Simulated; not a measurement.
# Magnetic order in a calculation of MnPd₃

MnPd₃, hexagonal, space group P6₃/mmc (No. 194). Collinear spins, PBEsol. Red arrows stand for moments up, blue ones for moments down; the arrows' direction in space is only a way to draw them. Other atoms are drawn small. Thin lines mark a cell that repeats in the calculation.

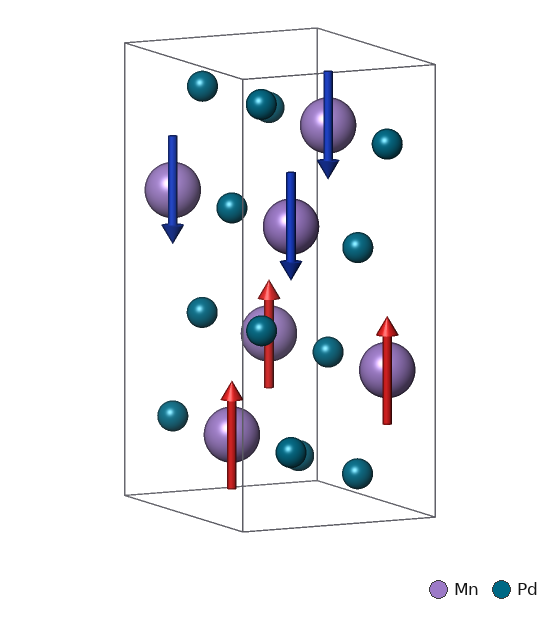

The Mn atoms carry 3.89 μB each, as the program attributes them to the atoms. Weaker moments, up to 0.11 μB on Pd, have no arrow. Counted once each, as many moments point up as down, so the order is antiferromagnetic; the picture shows some atoms more than once. Seen from any one Mn atom, of the 6 Mn at 3.91 Å, 4 are parallel and 2 antiparallel; both Mn at 4.50 Å are parallel; of the 6 Mn at 5.54 Å, 2 are parallel and 4 antiparallel. One run doesn't tell whether another order has a lower energy.

The run (SCF, PBEsol, spin-polarised, MnPd3, 16 atoms, k-mesh 8×4×8, cutoff 420 eV) took 95 s on 4 threads of Intel Xeon Platinum 8559C (Emerald Rapids), shared host.
